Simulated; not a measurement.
# The crystal structure of PbS

PbS (space group P6₃mc, No. 186), with a = 4.023 Å and c = 7.218 Å. This is the relaxed structure, by LDA.

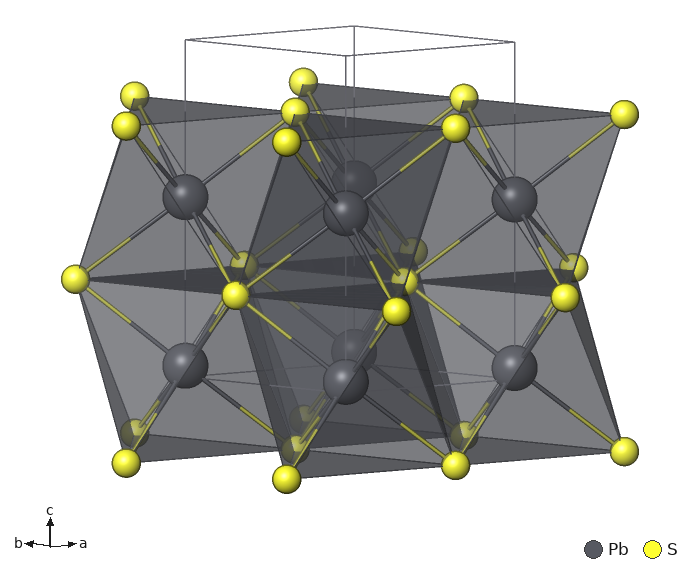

The Pb atoms sit inside the shaded polyhedra. The frame is the conventional cell. Atoms beyond the cell are drawn where they complete the neighbours of those inside.

Around each Pb lie six S, at the corners of an octahedron, 2.92–2.96 Å away. The PbS₆ octahedra share faces, edges and corners with one another. Each S is bound to six Pb. The bonds link all atoms into one three-dimensional net.

The conventional cell holds 2 formula units in 101.2 Å³, which makes a density of 7.85 g/cm³. This is not the usual form of PbS, which has the space group Fm3̄m.

The run (cell relaxation, LDA, PbS, 4 atoms, k-mesh 10×10×6, cutoff 420 eV) took 1.8 min on 2 threads of Intel Xeon Platinum 8259CL at 2.50GHz (Skylake/Cascade Lake), shared host.
